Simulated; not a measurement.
## Na (P6_3/mmc, 2 atoms in the cell): vibrational entropy S against temperature, fitted and tested on a withheld row

This is not the structure that Na takes at ambient pressure and room temperature (bcc); it is a model or a phase of other conditions.

System: Na (P6_3/mmc, 2 atoms in the cell), 2 Na in the cell. Cell as run: a = 3.726, b = 3.726, c = 6.054 Å, angles 90.0, 90.0, 120.0°, 2 atoms. From the study “Na (P6_3/mmc, 2 atoms in the cell): from the cell to its phonons”.

Method: DFT PBEsol, scalar-relativistic, plane waves, PAW; PAW set soft_1. Settings shared by all rows: cutoff 420 eV, 15×15×8 k-mesh, 3×3×2 q-mesh, Methfessel-Paxton occupations, smearing width 0.2 eV, PAW set soft 1. These are harmonic frequencies at zero temperature: anharmonic shifts, linewidths and thermal expansion are left out.

Harmonic thermodynamic functions per atom, from the density of states. Interpolated from a 3×3×2 q mesh.

Computed values, one withheld:

```
temperature (K)  vibrational entropy S (J/mol-atom/K)
              0                                  0.00
             50                                  9.06
            100                                 22.06
            200                                 38.06
            300                                 47.92
            400                                     ?
            500                                 60.53
            600                                 65.06
            700                                 68.89
            800                                 72.21
            900                                 75.14
           1000                                 77.77
```

What vibrational entropy S should the row at temperature = 400 K hold? Fit a suitable law to the other rows.

**Law.** At high temperature the harmonic entropy is S = 3R [ln(T/θ₀) + 1] + b/T², with kθ₀ the geometric mean of ħω, so S − 3R ln T is a straight line in 1/T² (3R = 24.943 J/(mol K), T in K). Only rows from 300 K up are used. In symbols, S − 3R ln T = c0 + c1 (10⁴/T²), with vibrational entropy S in J/mol-atom/K.

**Fit.** Least squares on 7 rows: the means are 0.0338953 for 10⁴/T² and -94.4925 for S − 3R ln T; the sums about the means are Sxx = 0.00758787 and Sxy = 0.0138072. So c1 = Sxy/Sxx = 1.8196 and c0 = -94.4925 − c1 × 0.0338953 = -94.5541.

```
temperature (K)    10⁴/T²  S − 3R ln T  computed     fit  computed − fit
            300   0.11111     -94.3517     47.92  47.920           0.000
            500      0.04     -94.4835     60.53  60.532          -0.002
            600  0.027778     -94.5012     65.06  65.058           0.002
            700  0.020408     -94.5162     68.89  68.889           0.001
            800  0.015625     -94.5269     72.21  72.211          -0.001
            900  0.012346     -94.5349     75.14  75.143          -0.003
           1000      0.01     -94.5329     77.77  77.767           0.003
```

The intercept is 3R (1 − ln θ₀), so θ₀ = exp(1 − c0/3R) = 120 K, or 83.7 cm⁻¹.

**Prediction.** At temperature = 400 K, 10⁴/T² = 0.0625, the fit gives S − 3R ln T = -94.4404, so the law predicts 55.007 J/mol-atom/K. The computed value is 55.01 J/mol-atom/K, within one unit of its last digit of the prediction. The row lies between fitted rows, so this is an interpolation.

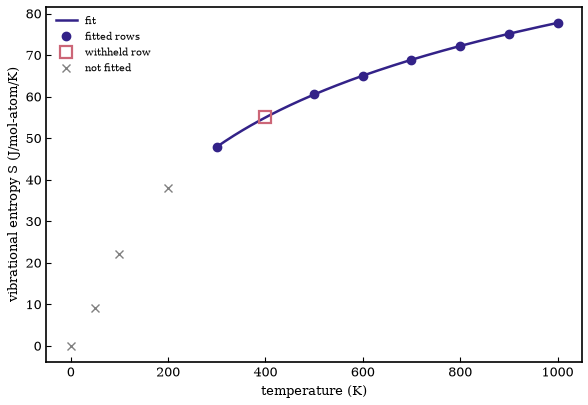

The rows, the fitted law and the withheld row.

Measured cost: 2.4 min on 4 threads of Arm Neoverse V1, shared host (DFPT phonons, PBEsol, Na, 2 atoms, k-mesh 15×15×8, cutoff 420 eV, q-mesh 3×3×2).

[Logs are printed without paths, hosts, clocks, repeated set-up lines and the standing remarks that a program may print on its own settings, such as how far it seeks lower states.]

[Hosts, paths, dates, database ids (printed as entryN), source tags and the programs' standing remarks are cut or masked in the printed files.]
